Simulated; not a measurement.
H$_{2}$O: single-point calculation

H$_{2}$O, computed with RKS B2PLYP (frozen core)/def2-TZVPP.

The geometry comes from this level: PBE0-D4/def2-TZVP.

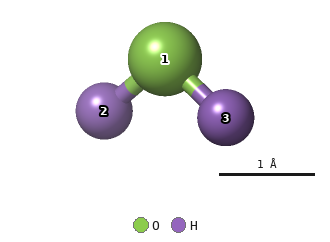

*The structure as given in the input (ball-and-stick view, seen at a tilt; atoms are numbered from 1 in the order of the input).*

Input file:
```yaml
crystal:
  periodic: [false, false, false]
  atoms:
    - {symbol: O, position_ang: [-0.746844, 0.747057, -0.884811]}
    - {symbol: H, position_ang: [0.084697, 1.220438, -0.957260]}
    - {symbol: H, position_ang: [-1.390765, 1.411739, -0.631126]}
basis:
  gaussian: {orbitals: def2-TZVPP}
hamiltonian: {xc: {name: B2PLYP}}
```

Run as:
```bash
dft run in.yaml --threads 2 --pin off --events-out ev --progress --plain --max-ram 4352MiB
```

Log:
```
Functional definition: B2PLYP
  name "B2PLYP"
  cite "Grimme, J. Chem. Phys. 124, 034108 (2006) doi:10.1063/1.2148954"
  cite "Becke, Phys. Rev. A 38, 3098 (1988) doi:10.1103/PhysRevA.38.3098"
  cite "Lee, Yang & Parr, Phys. Rev. B 37, 785 (1988) doi:10.1103/PhysRevB.37.785"
  parameter a = 0.53
  parameter c = 0.27
  exchange = (1 - a)*b88_x + a*exact_x
  correlation = (1 - c)*lyp_c + c*(mp2_os + mp2_ss)
361 factors; integrals over basis functions are off by at most 7.6e-4 eV
mean field evaluation 1: about -2074.0671 eV, gradient 4.3e1 eV
mean field evaluation 2: about -2074.0672 eV, gradient 4.3e1 eV
mean field evaluation 4: about -2077.0364 eV, gradient 8.3e-1 eV
mean field evaluation 8: about -2077.0383 eV, gradient 4.7e-3 eV
mean field evaluation 16: about -2077.0383 eV, gradient 8.4e-7 eV
mean field -2077.03827881 eV, -76.3297488791 hartree, gradient 8.4e-7 eV, S^2 0.000000; 0 other end points of the search recorded, 0 dependent functions left out
1 core orbitals not correlated: weight in the atoms' cores, before any rotation towards them, 1.000 or more for the frozen orbitals, at most 0.000 for the correlated occupied ones
reference -2077.03836383 eV, -76.3297520037 hartree; 4, 4 occupied and 54, 54 virtual orbitals, 361 factors
second order -8.41872316 eV of doubles, -0.00000000 eV of singles
Total energy: -2079.31141909 eV, -76.4132852435 hartree
```

Summary:

```json
{"quantity": "outcome", "value": "converged"}
{"quantity": "total energy", "value": "−2079.3114 eV"}
{"quantity": "mean-field energy", "value": "−2077.0384 eV"}
{"quantity": "SCF solution under orbital rotations", "value": "stable"}
{"quantity": "hardware", "value": "2 threads of Arm Neoverse V2, 23 GiB of memory available, shared host"}
{"quantity": "peak memory", "value": "0.39 GiB"}
```

Cost: the run behind this (3 atoms in its input) took 0.3 s on 2 threads of Arm Neoverse V2. The machine was shared, so the time is rough. The program was a development build.
